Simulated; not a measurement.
**SiNH4 (quartet): inputs that go wrong at distance Si1–H5 along a hydrogen transfer = 1.381 Å**

2 inputs are run for SiNH4 (quartet) as typed; the log has to tell whether the result can be used and what must change.

Program: an electronic-structure code, Gaussian basis. Level of theory: the settings change from run to run. These are calculated values, not measurements.

## 1. The system

The geometry derives from fragments relaxed apart (PBE0/def2-TZVP) and kept rigid, so it is no stationary point. A hydrogen atom is moved between rigid fragments.

6 atoms, charge 0, spin multiplicity 4.

Atoms are counted from 1 here; the program's logs count them from 0.

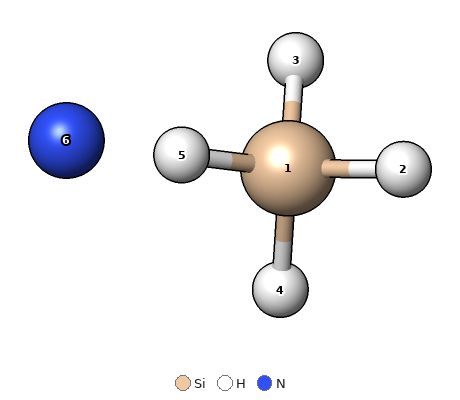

The geometry (silicon light orange, hydrogen white, nitrogen blue); atoms are numbered from 1 in the order of the file.

## 2. Input 1

in.yaml

```yaml
crystal:
  periodic: [false, false, false]
  atoms:
    - {symbol: Si, position_ang: [-0.870194, 0.000000, 0.000000]}
    - {symbol: H, position_ang: [-1.365066, 1.399708, 0.000000]}
    - {symbol: H, position_ang: [-1.365066, -0.699854, 1.212183]}
    - {symbol: H, position_ang: [-1.365066, -0.699854, -1.212183]}
    - {symbol: H, position_ang: [0.510806, 0.000000, 0.000000]}
    - {symbol: N, position_ang: [2.002806, 0.000000, 0.000000]}
basis:
  gaussian: {orbitals: def2-mTZVP}
magnetization: {spin_polarized: false, initial_magnetization: 3}
correlation: {active_space: {window: {electrons: 2, orbitals: 1}}}
```

On the command line:

```bash
dft run in.yaml --threads 1 --pin off --events-out ev --progress --plain --max-ram 2393MiB
```

The program printed:

```text
Functional definition: HF
  name "HF"
  cite "Fock, Z. Phys. 61, 126 (1930) doi:10.1007/BF01340294"
  parent pbe
  exchange = exact_x
  correlation = 0
482 factors; integrals over basis functions are off by at most 7.0e-4 eV
mean field evaluation 1: about -9401.8219 eV, gradient 1.3e1 eV
mean field evaluation 2: about -9401.8573 eV, gradient 1.3e1 eV
mean field evaluation 4: about -9403.8726 eV, gradient 2.6e0 eV
mean field evaluation 8: about -9403.9381 eV, gradient 1.7e-1 eV
mean field -9403.93839161 eV, -345.5883616733 hartree, gradient 4.7e-6 eV, S^2 3.750000; 0 other end points of the search recorded, 0 dependent functions left out
reference -9403.93839161 eV, -345.5883616733 hartree; 14, 11 occupied and 39, 42 virtual orbitals, 482 factors
Error: 2 electrons in 1 orbitals form no window around the highest filled level of the reference
```

It took 0.24 s on 1 thread of Arm Neoverse V2, shared host.

What is wrong: The run stopped with an error. The active window can't be built from these electrons and orbitals. Cure: choose counts that fit the spin, the electrons and the basis.

## 3. Input 2

in.yaml

```yaml
crystal:
  periodic: [false, false, false]
  atoms:
    - {symbol: Si, position_ang: [-1.065066, 1.399708, 0.050000]}
    - {symbol: H, position_ang: [-1.365066, 1.399708, 0.000000]}
    - {symbol: H, position_ang: [-1.365066, -0.699854, 1.212183]}
    - {symbol: H, position_ang: [-1.365066, -0.699854, -1.212183]}
    - {symbol: H, position_ang: [0.510806, 0.000000, 0.000000]}
    - {symbol: N, position_ang: [2.002806, 0.000000, 0.000000]}
basis:
  gaussian: {orbitals: cc-pVDZ}
magnetization: {spin_polarized: true, initial_magnetization: 3}
hamiltonian: {xc: {name: PBE}}
correlation: {method: ccsd, electrons: outside_noble_gas, diis_vectors: 4}
scf: {lower_state_search: off}
```

The command is unchanged.

The program printed, cut to the lines that bear on the results:

```text
Functional definition: PBE
  name "PBE"
  cite "Perdew, Burke & Ernzerhof, Phys. Rev. Lett. 77, 3865 (1996) doi:10.1103/PhysRevLett.77.3865"
  parent pbe
[...]
496 factors; integrals over basis functions are off by at most 1.4e-3 eV
[...]
mean field -9245.59073119 eV, -339.7691924846 hartree, gradient 2.9e-6 eV, S^2 4.360848; 0 other end points of the search recorded, 0 dependent functions left out
6 core orbitals not correlated: weight in the atoms' cores, before any rotation towards them, 0.998 or more for the frozen orbitals, at most 0.001 for the correlated occupied ones
reference -9225.57329558 eV, -339.0335652944 hartree; 8, 5 occupied and 38, 41 virtual orbitals, 496 factors
second order -6.59004808 eV of doubles, -0.79088646 eV of singles
cycle   1  -7.88290779 eV  change   -4.7e-1 eV  update   1.0e-1
[...]
cycle  24  -8.46821030 eV  change   -1.2e-7 eV  update   6.1e-6
Total energy: -9234.04150588 eV, -339.3447662830 hartree
Checks for a lower state left out: stability, starts, cluster_reference, orbital_swaps, neighbouring_geometries, increment
```

It took 2.6 s on 1 thread of Arm Neoverse V2, shared host.

**Diagnosis.** The run converged, which proves nothing about the input. One atom lies on top of another. The shortest distance is 0.30 Å, against 1.38 Å in the geometry of step 1. Its energy belongs to another geometry. To mend it, restore its position.

## 4. Summary

```csv
input,level,ended,cause,time
1,"CASSCF(2,1)/def2-mTZVP",stopped by an error,the active window can't be built from these electrons and orbitals,0.24 s
2,CCSD/cc-pVDZ,converged,one atom lies on top of another,2.6 s
```

1 stopped by an error, 1 converged. The input that converges on a wrong geometry or spin is the dangerous one: no error points at it, so geometry and ⟨S²⟩ have to be checked.
